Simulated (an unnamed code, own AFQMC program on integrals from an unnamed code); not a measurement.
**CNO (doublet): quantum Monte Carlo beside coupled cluster as a free ligand, def2-TZVP**

How near does AFQMC come to the top of the ladder for CNO (doublet)?

Computed with the unnamed code, Gaussian basis, and an in-house AFQMC program on its integrals; all values are calculated. Level: def2-TZVP, frozen cores.

The runs, in order: CCSD(T) on UHF; PBE (unrestricted); r2SCAN (unrestricted); PBE0 (unrestricted); B3LYP (unrestricted); wB97M-V (unrestricted); B2PLYP (unrestricted); Phaseless AFQMC, CISD trial on UHF; Phaseless AFQMC, single-determinant trial on UHF.

1 further run of the same task is left out (it didn't finish).

## Step 1: What is computed

The geometry is a PBE0/def2-SVP stationary point (not a proven minimum).

3 atoms, charge 0, spin multiplicity 2.

Atoms are counted from 1 here; the program's logs count them from 0.

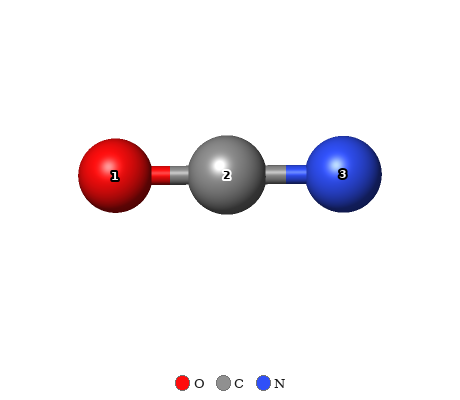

The geometry (oxygen red, carbon grey, nitrogen blue); atoms are numbered from 1 in the order of the file.

## Step 2: CCSD(T) on UHF

Input file in.yaml:

```yaml
crystal:
  periodic: [false, false, false]
  atoms:
    - {symbol: O, position_ang: [1.030430, -2.107724, -1.291801]}
    - {symbol: C, position_ang: [0.566319, -1.522385, -0.384959]}
    - {symbol: N, position_ang: [0.082252, -0.911891, 0.560960]}
basis:
  gaussian: {orbitals: def2-TZVP}
magnetization: {spin_polarized: true, initial_magnetization: 1}
correlation: {method: ccsd_t, electrons: outside_noble_gas, hamiltonian_folder: ham}
```

Launch:

```sh
$ dft run in.yaml --threads 1 --pin off --events-out ev --progress --plain --max-ram 15360MiB --backend cuda --devices 0, --max-vram 18GiB
```

What it wrote (excerpt; [...] marks lines left out):

```text
Functional definition: HF
  name "HF"
  cite "Fock, Z. Phys. 61, 126 (1930) doi:10.1007/BF01340294"
  parent pbe
[...]
603 factors; integrals over basis functions are off by at most 1.2e-3 eV
[...]
mean field -4549.68164747 eV, -167.1977166596 hartree, gradient 2.3e-11 eV, S^2 0.842307; 6 other end points of the search recorded, 0 dependent functions left out
determinant -4549.68164747 eV, -167.1977166596 hartree, with singles and doubles -4564.20574965 eV, -167.7314675700 hartree
determinant -4546.70567838 eV, -167.0883518126 hartree, with singles and doubles -4561.27498676 eV, -167.6237640203 hartree
3 core orbitals not correlated: weight in the atoms' cores, before any rotation towards them, 1.000 or more for the frozen orbitals, at most 0.000 for the correlated occupied ones
reference -4549.68164747 eV, -167.1977166596 hartree; 8, 7 occupied and 82, 83 virtual orbitals, 603 factors
second order -14.10248973 eV of doubles, -0.00000000 eV of singles
cycle   1  -14.44117186 eV  change    -1.3e0 eV  update   2.0e-2
[...]
cycle  10  -14.48592732 eV  change    1.9e-5 eV  update   9.9e-6
perturbative correction -0.71106638 eV, -0.0261312075 hartree
Total energy: -4564.87864117 eV, -167.7561958769 hartree
```

Wall time 3.1 s (1 × NVIDIA H100 80GB HBM3 with 1 thread of AMD EPYC 7R13 (Zen 3), shared host); peak host memory 1.5 GiB.

From the report: ⟨S²⟩ of the determinant 0.842 (pure doublet: 0.75); correlation -15.1970 eV; T1 0.027; largest double amplitude 0.07.

This run also writes the integrals to the folder ham.

## Step 3: PBE (unrestricted)

in.yaml: that of step 2 with these lines changed.

```diff
@@ -9,2 +9,3 @@
 magnetization: {spin_polarized: true, initial_magnetization: 1}
-correlation: {method: ccsd_t, electrons: outside_noble_gas, hamiltonian_folder: ham}
+hamiltonian: {xc: {name: PBE}}
+output: {orbitals: {seedname: orbitals}}
```

Launch:

```sh
$ dft run in.yaml --threads 1 --pin off --events-out ev --progress --plain --max-ram 5120MiB --backend cpu
```

What it wrote:

```text
Functional definition: PBE
  name "PBE"
  cite "Perdew, Burke & Ernzerhof, Phys. Rev. Lett. 77, 3865 (1996) doi:10.1103/PhysRevLett.77.3865"
  parent pbe
  parameter kappa = 0.804
  parameter beta = 0.06672455060314922
  exchange = pbe_x(kappa = kappa, mu = beta*pi^2/3)
  correlation = pbe_c(beta = beta)
486 factors; their error is unknown
mean field evaluation 1: about -4565.2850 eV, gradient 3.0e1 eV
mean field evaluation 2: about -4560.2264 eV, gradient 4.5e1 eV
mean field evaluation 4: about -4568.3833 eV, gradient 8.9e0 eV
mean field evaluation 8: about -4568.6629 eV, gradient 1.6e-1 eV
mean field evaluation 16: about -4568.6629 eV, gradient 1.2e-5 eV
mean field evaluation 32: about -4568.6629 eV, gradient 2.6e-6 eV
mean field evaluation 64: about -4568.6180 eV, gradient 3.4e0 eV
mean field -4568.66290961 eV, -167.8952651772 hartree, gradient 6.2e-7 eV, S^2 0.755622; 6 other end points of the search recorded, 0 dependent functions left out
reference -4568.66293193 eV, -167.8952659975 hartree; 11, 10 occupied and 82, 83 virtual orbitals, 486 factors
Total energy: -4568.66293193 eV, -167.8952659975 hartree
```

Run time: 9 s. Hardware: 1 thread of AMD EPYC 7R13 (Zen 3), shared host; peak memory 1.5 GiB.

From the report: ⟨S²⟩ of the determinant 0.756 (pure doublet: 0.75).

## Step 4: r2SCAN (unrestricted)

in.yaml: that of step 3 with these lines changed.

```diff
@@ -9,3 +9,2 @@
 magnetization: {spin_polarized: true, initial_magnetization: 1}
-hamiltonian: {xc: {name: PBE}}
-output: {orbitals: {seedname: orbitals}}
+hamiltonian: {xc: {name: r2SCAN}}
```

Launched as before.

What it wrote (excerpt; [...] marks lines left out):

```text
Functional definition: r2SCAN
  name "r2SCAN"
  cite "Furness, Kaplan, Ning, Perdew & Sun, J. Phys. Chem. Lett. 11, 8208 (2020) doi:10.1021/acs.jpclett.0c02405"
  cite "Furness, Kaplan, Ning, Perdew & Sun, J. Phys. Chem. Lett. 11, 9248 (2020) doi:10.1021/acs.jpclett.0c03077"
  parent r2scan
[...]
486 factors; their error is unknown
[...]
mean field -4571.25311706 eV, -167.9904535453 hartree, gradient 2.7e-6 eV, S^2 0.763528; 6 other end points of the search recorded, 0 dependent functions left out
reference -4571.25312352 eV, -167.9904537826 hartree; 11, 10 occupied and 82, 83 virtual orbitals, 486 factors
Total energy: -4571.25312352 eV, -167.9904537826 hartree
```

Run time: 21 s. Hardware: 1 thread of AMD EPYC 7R13 (Zen 3), shared host; peak memory 1.8 GiB.

From the report: ⟨S²⟩ of the determinant 0.764 (pure doublet: 0.75).

## Step 5: PBE0 (unrestricted)

in.yaml: that of step 4 with these lines changed.

```diff
@@ -9,2 +9,3 @@
 magnetization: {spin_polarized: true, initial_magnetization: 1}
-hamiltonian: {xc: {name: r2SCAN}}
+hamiltonian: {xc: {name: PBE0}}
+output: {orbitals: {seedname: orbitals}}
```

Launched as before.

What it wrote:

```text
Functional definition: PBE0
  name "PBE0"
  cite "Adamo & Barone, J. Chem. Phys. 110, 6158 (1999) doi:10.1063/1.478522"
  cite "Perdew, Burke & Ernzerhof, Phys. Rev. Lett. 77, 3865 (1996) doi:10.1103/PhysRevLett.77.3865"
  parent pbe
  parameter a = 0.25
  parameter kappa = 0.804
  parameter beta = 0.06672455060314922
  exchange = (1 - a)*pbe_x(kappa = kappa, mu = beta*pi^2/3) + a*exact_x
  correlation = pbe_c(beta = beta)
486 factors; their error is unknown
mean field evaluation 1: about -4566.2941 eV, gradient 2.4e1 eV
mean field evaluation 2: about -4565.3057 eV, gradient 2.9e1 eV
mean field evaluation 4: about -4568.3544 eV, gradient 1.4e0 eV
mean field evaluation 8: about -4568.3648 eV, gradient 1.4e-1 eV
mean field evaluation 16: about -4568.3832 eV, gradient 5.5e-4 eV
mean field evaluation 32: about -4568.3841 eV, gradient 1.0e-2 eV
mean field -4568.38318025 eV, -167.8849853129 hartree, gradient 7.8e-6 eV, S^2 0.765359; 1 other end points of the search recorded, 0 dependent functions left out
reference -4568.38319689 eV, -167.8849859242 hartree; 11, 10 occupied and 82, 83 virtual orbitals, 486 factors
Total energy: -4568.38319689 eV, -167.8849859242 hartree
```

Wall time 8.5 s (1 thread of AMD EPYC 7R13 (Zen 3), shared host); peak memory 1.8 GiB.

From the report: ⟨S²⟩ of the determinant 0.765 (pure doublet: 0.75).

## Step 6: B3LYP (unrestricted)

in.yaml: that of step 5 with these lines changed.

```diff
@@ -9,3 +9,2 @@
 magnetization: {spin_polarized: true, initial_magnetization: 1}
-hamiltonian: {xc: {name: PBE0}}
-output: {orbitals: {seedname: orbitals}}
+hamiltonian: {xc: {name: B3LYP}}
```

Launched as before.

What it wrote (excerpt; [...] marks lines left out):

```text
Functional definition: B3LYP
  name "B3LYP"
  cite "Stephens, Devlin, Chabalowski & Frisch, J. Phys. Chem. 98, 11623 (1994) doi:10.1021/j100096a001"
  cite "Becke, Phys. Rev. A 38, 3098 (1988) doi:10.1103/PhysRevA.38.3098"
  cite "Lee, Yang & Parr, Phys. Rev. B 37, 785 (1988) doi:10.1103/PhysRevB.37.785"
  cite "Vosko, Wilk & Nusair, Can. J. Phys. 58, 1200 (1980) doi:10.1139/p80-159"
[...]
486 factors; their error is unknown
[...]
mean field -4573.54201618 eV, -168.0745690366 hartree, gradient 1.7e-6 eV, S^2 0.762266; 3 other end points of the search recorded, 0 dependent functions left out
reference -4573.54217888 eV, -168.0745750158 hartree; 11, 10 occupied and 82, 83 virtual orbitals, 486 factors
Total energy: -4573.54217888 eV, -168.0745750158 hartree
```

Wall time 10 s (1 thread of AMD EPYC 7R13 (Zen 3), shared host); peak memory 1.8 GiB.

From the report: ⟨S²⟩ of the determinant 0.762 (pure doublet: 0.75).

## Step 7: wB97M-V (unrestricted)

in.yaml: that of step 6 with these lines changed.

```diff
@@ -9,2 +9,3 @@
 magnetization: {spin_polarized: true, initial_magnetization: 1}
-hamiltonian: {xc: {name: B3LYP}}
+hamiltonian: {xc: {name: wB97M-V}}
+output: {orbitals: {seedname: orbitals}}
```

Launched as before.

What it wrote (excerpt; [...] marks lines left out):

```text
Functional definition: wB97M-V
  name "wB97M-V"
  cite "Mardirossian & Head-Gordon, J. Chem. Phys. 144, 214110 (2016) doi:10.1063/1.4952647"
  cite "Becke, J. Chem. Phys. 107, 8554 (1997) doi:10.1063/1.475007"
  cite "Vydrov & Van Voorhis, J. Chem. Phys. 133, 244103 (2010) doi:10.1063/1.3521275"
  # Of w^i u^j: cxij and so on, Table III.
[...]
  gx(w, u) = 1 - cx + cx01*u + cx10*w
  gss(w, u) = css00 + css04*u^4 + css10*w + css20*w^2 + css43*w^4*u^3
  gos(w, u) = cos00 + cos10*w + (cos20 + cos21*u)*w^2 + (cos60 + cos61*u)*w^6
[...]
      + integral(e_c_pw_mod_opposite_spin*gos(b97_w_opposite, b97_u_opposite)) + vv10(b, c)
486 factors; their error is unknown
96 factors; integrals over basis functions are off by at most 3.4e-5 eV
[...]
mean field -4572.29409157 eV, -168.0287086529 hartree, gradient 2.7e-6 eV, S^2 0.764133; 1 other end points of the search recorded, 0 dependent functions left out
reference -4572.29411697 eV, -168.0287095865 hartree; 11, 10 occupied and 82, 83 virtual orbitals, 486 factors
Total energy: -4572.29411697 eV, -168.0287095865 hartree
```

Run time: 30 s. Hardware: 1 thread of AMD EPYC 7R13 (Zen 3), shared host; peak memory 1.8 GiB.

From the report: ⟨S²⟩ of the determinant 0.764 (pure doublet: 0.75).

## Step 8: B2PLYP (unrestricted)

in.yaml: that of step 7 with these lines changed.

```diff
@@ -9,3 +9,3 @@
 magnetization: {spin_polarized: true, initial_magnetization: 1}
-hamiltonian: {xc: {name: wB97M-V}}
-output: {orbitals: {seedname: orbitals}}
+hamiltonian: {xc: {name: B2PLYP}}
+correlation: {electrons: outside_noble_gas}
```

The command is unchanged.

What it wrote (excerpt; [...] marks lines left out):

```text
Functional definition: B2PLYP
  name "B2PLYP"
  cite "Grimme, J. Chem. Phys. 124, 034108 (2006) doi:10.1063/1.2148954"
  cite "Becke, Phys. Rev. A 38, 3098 (1988) doi:10.1103/PhysRevA.38.3098"
  cite "Lee, Yang & Parr, Phys. Rev. B 37, 785 (1988) doi:10.1103/PhysRevB.37.785"
[...]
603 factors; integrals over basis functions are off by at most 1.2e-3 eV
[...]
mean field -4565.54881746 eV, -167.7808244014 hartree, gradient 8.2e-6 eV, S^2 0.782613; 2 other end points of the search recorded, 0 dependent functions left out
3 core orbitals not correlated: weight in the atoms' cores, before any rotation towards them, 1.000 or more for the frozen orbitals, at most 0.000 for the correlated occupied ones
reference -4565.54892094 eV, -167.7808282042 hartree; 8, 7 occupied and 82, 83 virtual orbitals, 603 factors
second order -17.74775713 eV of doubles, -0.00000000 eV of singles
Total energy: -4570.34081536 eV, -167.9569270763 hartree
```

Run time: 11 s. Hardware: 1 thread of AMD EPYC 7R13 (Zen 3), shared host; peak memory 1.8 GiB.

From the report: ⟨S²⟩ of the determinant 0.783 (pure doublet: 0.75).

## Step 9: Phaseless AFQMC, CISD trial on UHF

It reads the integrals that the CCSD(T) run on this determinant wrote.

Launch:

```sh
$ afqmc ham --method phaseless --trial cisd --walkers 1200 --populations 20 --least-time 60 --time-step 0.005 --steps-per-block 50 --equilibration-blocks 28 --max-blocks 4000 --target-error 0.00014 --factor-cut 1e-05 --start spin_pure --seed 4090 --release-times 0.24,0.5,1 --release-step 0.02 --release-every 4 --taylor-order 6
```

What it wrote:

```text
orbitals 90  electrons 8 7  factors 603 of 603
reference energy -167.19771666 Eh
CCSD correlation -0.53234810 Eh in 14 cycles, weight of the determinant in the CISD state 0.8411
energy of the start -167.718980 Eh
 block  time / (1/Eh)  mean weight  energy / Eh
     1     0.250  0.9994  -167.722825
     2     0.500  0.9994  -167.737175
     3     0.750  1.0000  -167.746601
     4     1.000  0.9997  -167.753483
     5     1.250  0.9993  -167.753962
     6     1.500  0.9994  -167.752659
     7     1.750  1.0002  -167.752281
     8     2.000  1.0007  -167.754556
     9     2.250  0.9998  -167.756328
    10     2.500  0.9996  -167.759137
    12     3.000  0.9996  -167.759388
    23     5.750  0.9990  -167.759704
    34     8.500  1.0002  -167.762121
    45    11.250  1.0000  -167.755707
    56    14.000  0.9986  -167.758092
    67    16.750  1.0008  -167.762378
    78    19.500  0.9992  -167.753290
    89    22.250  0.9996  -167.756459
   100    25.000  1.0000  -167.757345
   111    27.750  1.0007  -167.755726
   122    30.500  1.0004  -167.752862
   133    33.250  1.0008  -167.757935
   144    36.000  0.9996  -167.755516
   155    38.750  0.9992  -167.762240
   166    41.500  1.0004  -167.760517
   177    44.250  1.0004  -167.759760
   188    47.000  1.0001  -167.759434
   199    49.750  0.9999  -167.756397
   210    52.500  1.0004  -167.752253
   221    55.250  1.0000  -167.754433
   232    58.000  0.9995  -167.758938
   243    60.750  1.0008  -167.755738
   254    63.500  0.9988  -167.755862
   265    66.250  0.9992  -167.756612
   276    69.000  0.9999  -167.756137
   287    71.750  1.0000  -167.753882
   298    74.500  1.0003  -167.757388
   309    77.250  1.0001  -167.761202
   320    80.000  1.0006  -167.759242
   331    82.750  1.0003  -167.754889
   342    85.500  0.9993  -167.758639
   353    88.250  0.9989  -167.752266
   364    91.000  0.9997  -167.755792
   375    93.750  0.9995  -167.757290
   386    96.500  0.9993  -167.758170
   397    99.250  1.0006  -167.759977
   408   102.000  0.9996  -167.754043
   419   104.750  0.9999  -167.756015
   430   107.500  0.9992  -167.756971
   441   110.250  1.0009  -167.760271
   452   113.000  0.9989  -167.755767
   463   115.750  0.9993  -167.755652
error from the spread of 20 populations
released: time / (1/Eh)  energy / Eh  error  mean overlap
  0.24  -167.757954  0.000246  0.9967
  0.50  -167.758269  0.000206  0.9945
  1.00  -167.758659  0.000296  0.9973
energy -167.757099 +/- 0.000178 Eh
```

Energy -4564.9032 ± 0.0048 eV. Caveats: constraint bias not in the error.

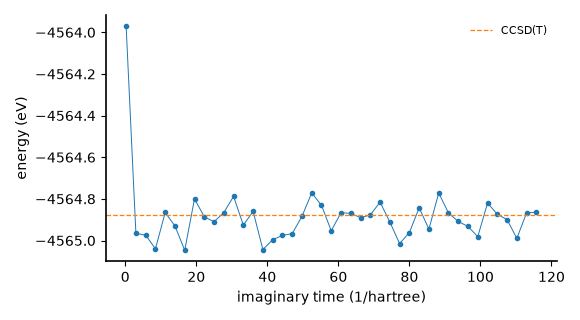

Block energies along the walk.

## Step 10: Phaseless AFQMC, single-determinant trial on UHF

It reads the integrals that the CCSD(T) run on this determinant wrote.

Launch:

```sh
$ afqmc ham --method phaseless --trial hf --walkers 1200 --populations 20 --least-time 40 --time-step 0.005 --steps-per-block 20 --equilibration-blocks 112 --max-blocks 4000 --target-error 0.00069 --factor-cut 1e-05 --start spin_pure --seed 9800 --taylor-order 6
```

What it wrote:

```text
orbitals 90  electrons 8 7  factors 603 of 603
reference energy -167.19771666 Eh
CCSD correlation -0.53234810 Eh in 14 cycles, weight of the determinant in the CISD state 0.8411
energy of the start -167.200854 Eh
 block  time / (1/Eh)  mean weight  energy / Eh
     1     0.100  1.0029  -167.391460
     2     0.200  1.0058  -167.500857
     3     0.300  1.0031  -167.574370
     4     0.400  1.0033  -167.624912
     5     0.500  1.0040  -167.654926
     6     0.600  1.0031  -167.670586
     7     0.700  1.0012  -167.689872
     8     0.800  1.0007  -167.699661
     9     0.900  1.0009  -167.696644
    10     1.000  1.0006  -167.707248
    18     1.800  1.0007  -167.753282
    35     3.500  0.9991  -167.753013
    52     5.200  0.9985  -167.770307
    69     6.900  0.9997  -167.753023
    86     8.600  0.9995  -167.774864
   103    10.300  0.9993  -167.757492
   120    12.000  0.9998  -167.763907
   137    13.700  0.9997  -167.778617
   154    15.400  0.9995  -167.775879
   171    17.100  1.0016  -167.770677
   188    18.800  0.9999  -167.741111
   205    20.500  0.9994  -167.755282
   222    22.200  0.9990  -167.757692
   239    23.900  1.0007  -167.765195
   256    25.600  0.9987  -167.751320
   273    27.300  1.0001  -167.767853
   290    29.000  1.0010  -167.758377
   307    30.700  0.9996  -167.760683
   324    32.400  1.0006  -167.754863
   341    34.100  0.9994  -167.762253
   358    35.800  1.0000  -167.761043
   375    37.500  1.0008  -167.738281
   392    39.200  1.0008  -167.777079
   409    40.900  1.0003  -167.758343
   426    42.600  1.0001  -167.755357
   443    44.300  1.0003  -167.774404
   460    46.000  1.0009  -167.766557
   477    47.700  1.0002  -167.764141
   494    49.400  1.0006  -167.779873
   511    51.100  1.0002  -167.744021
   528    52.800  1.0013  -167.760184
   545    54.500  1.0010  -167.757892
   562    56.200  1.0013  -167.743238
   579    57.900  0.9994  -167.750686
   596    59.600  0.9993  -167.769407
   613    61.300  0.9998  -167.772200
   630    63.000  0.9998  -167.765754
   647    64.700  0.9999  -167.752643
   664    66.400  1.0000  -167.747198
   681    68.100  1.0002  -167.767756
error from the spread of 20 populations
energy -167.758262 +/- 0.000684 Eh
```

Energy -4564.9349 ± 0.0186 eV. Caveats: constraint bias not in the error.

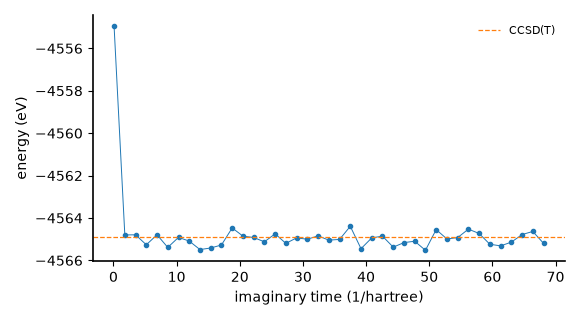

Block energies along the walk.

## Step 11: AFQMC on the ladder

On the UHF determinant, counted from CCSD(T) (a yardstick, not exact):

```
                                                              level  energy (eV)  from CCSD(T) (kcal/mol)  statistical error (kcal/mol)
                                                                 HF   -4549.6816                  +350.45                                       
                                                                MP2   -4563.7841                   +25.24                                       
                                                               CCSD   -4564.1676                   +16.40                                       
                                                            CCSD(T)   -4564.8786                     0.00                                       
              Phaseless AFQMC, CISD trial, step 0.005, 1200 walkers   -4564.9032                    -0.57                          0.11
Phaseless AFQMC, single-determinant trial, step 0.005, 1200 walkers   -4564.9349                    -1.30                          0.43
```

The functionals' totals stand on their own zeros and serve differences with other points: PBE -4568.663 eV; r2SCAN -4571.253 eV; PBE0 -4568.383 eV; B3LYP -4573.542 eV; wB97M-V -4572.294 eV; B2PLYP -4570.341 eV.

## Step 12: What came out

| quantity | value |
| --- | --- |
| Phaseless AFQMC, CISD trial on UHF from CCSD(T) | -0.57 ± 0.11 kcal/mol |
| Phaseless AFQMC, single-determinant trial on UHF from CCSD(T) | -1.30 ± 0.43 kcal/mol |

What this shows: On UHF the phaseless walk with the CISD trial lies -0.57 kcal/mol from CCSD(T), 5 times its error bar. Error bars are statistical and leave out the constraint, the time step and what remains of the start.
